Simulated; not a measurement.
**Mg(OMe)2 (C2H6MgO2): reading failed and doubtful runs**

Aim: try 2 inputs for Mg(OMe)2 (C2H6MgO2) as typed, read how each ends, and find what has to change.

Program: an electronic-structure code, Gaussian basis. Level of theory: the settings change from run to run. These are calculated values, not measurements.

## (1) The geometry

The geometry comes from an earlier relaxation with r2SCAN-D4/def2-SVP; it is a stationary point, not always the lowest conformer.

11 atoms, charge 0, spin multiplicity 1.

Atoms are counted from 1 here; the program's logs count them from 0.

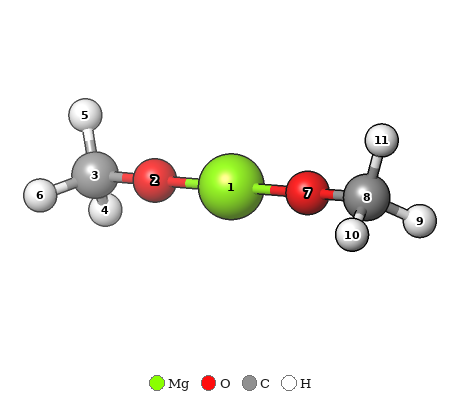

The geometry (magnesium green, oxygen red, carbon grey, hydrogen white); atoms are numbered from 1 in the order of the file.

## (2) Input 1

Input file in.yaml:

```yaml
crystal:
  periodic: [true, true, true]
  atoms:
    - {symbol: Mg, position_ang: [-0.013505, -0.002243, -0.000796]}
    - {symbol: O, position_ang: [0.045261, -0.890304, 1.531483]}
    - {symbol: C, position_ang: [0.102832, -1.578211, 2.724514]}
    - {symbol: H, position_ang: [-0.880863, -2.007134, 3.007101]}
    - {symbol: H, position_ang: [0.421427, -0.928710, 3.566072]}
    - {symbol: H, position_ang: [0.820245, -2.423962, 2.684625]}
    - {symbol: O, position_ang: [-0.068761, 0.886244, -1.532960]}
    - {symbol: C, position_ang: [-0.099638, 1.578748, -2.724320]}
    - {symbol: H, position_ang: [-1.135575, 1.822032, -3.039178]}
    - {symbol: H, position_ang: [0.359134, 1.002380, -3.554316]}
    - {symbol: H, position_ang: [0.449454, 2.541149, -2.662236]}
basis:
  gaussian: {orbitals: cc-pVDZ}
hamiltonian: {xc: {name: r2SCAN}, pseudopotentials: {relativity: scalar}}
```

Run with:

```sh
> dft run in.yaml --threads 4 --pin off --events-out ev --progress --plain --max-ram 3916MiB
```

What it wrote:

```text
Error: YAML parse error: error: line 2 column 3: crystal: missing field `lattice` (a structure is typed as `lattice` and `atoms`, a molecule's as `atoms` in Å alone, or read from a run's directory, `checkpoint`)
 --> <input>:2:3
  |
1 | crystal:
2 |   periodic: [true, true, true]
  |   ^ crystal: missing field `lattice` (a structure is typed as `lattice` and `atoms`, a molecule's as `atoms` in Å alone, or read from a run's directory, `checkpoint`)
3 |   atoms:
4 |     - {symbol: Mg, position_ang: [-0.013505, -0.002243, -0.000796]}
  |
```

Wall time 0.05 s (4 threads of Arm Neoverse V1, shared host).

What is wrong: The program refused the input. The molecule is marked periodic without a cell. Cure: set periodic to false, or give a lattice.

## (3) Input 2

Input file in.yaml:

```yaml
crystal:
  periodic: [false, false, false]
  atoms:
    - {symbol: Mg, position_ang: [-0.014180, -0.002355, -0.000836]}
    - {symbol: O, position_ang: [0.047524, -0.934819, 1.608058]}
    - {symbol: C, position_ang: [0.107974, -1.657121, 2.860740]}
    - {symbol: H, position_ang: [-0.924907, -2.107490, 3.157456]}
    - {symbol: H, position_ang: [0.442498, -0.975146, 3.744376]}
    - {symbol: H, position_ang: [0.861257, -2.545160, 2.818857]}
    - {symbol: O, position_ang: [-0.072199, 0.930556, -1.609608]}
    - {symbol: C, position_ang: [-0.104620, 1.657686, -2.860536]}
    - {symbol: H, position_ang: [-1.192354, 1.913134, -3.191137]}
    - {symbol: H, position_ang: [0.377091, 1.052499, -3.732032]}
    - {symbol: H, position_ang: [0.471927, 2.668206, -2.795348]}
basis:
  gaussian: {orbitals: aug-cc-pVDZ}
hamiltonian: {xc: {name: HF}, dispersion: rvv10}
scf: {omitted_lower_state_checks: [starts]}
```

Launched as before.

What it wrote:

```text
Error: inconsistent input (hamiltonian.dispersion, hamiltonian.xc): `dispersion: rvv10` has no transferable b for PBE exchange — Sabatini et al. (2013) fitted b=6.3 to rPW86, and the PBE refits of Peng & Perdew (2017) are task-dependent (b=6.6 S22 / b=10.0 layered). Use `xc: {exchange: rpw86, correlation: pbe}` for the original rVV10 or `xc: r2scan` for the r²SCAN+rVV10 pairing
```

Run time: 0.05 s. Hardware: 4 threads of Arm Neoverse V1, shared host.

Diagnosis: The program refused the input. The dispersion term doesn't go with the functional. Its coordinates are also moved off the relaxed structure. To mend it, leave the dispersion key out, or pick one that has parameters for this functional.

## (4) How the tries ended

```
input           level    ended                                               cause    time
    1  r2SCAN/cc-pVDZ  refused      the molecule is marked periodic without a cell  0.05 s
    2  HF/aug-cc-pVDZ  refused  the dispersion term doesn't go with the functional  0.05 s
```

In words: 2 refused. A refusal costs next to no computing time.
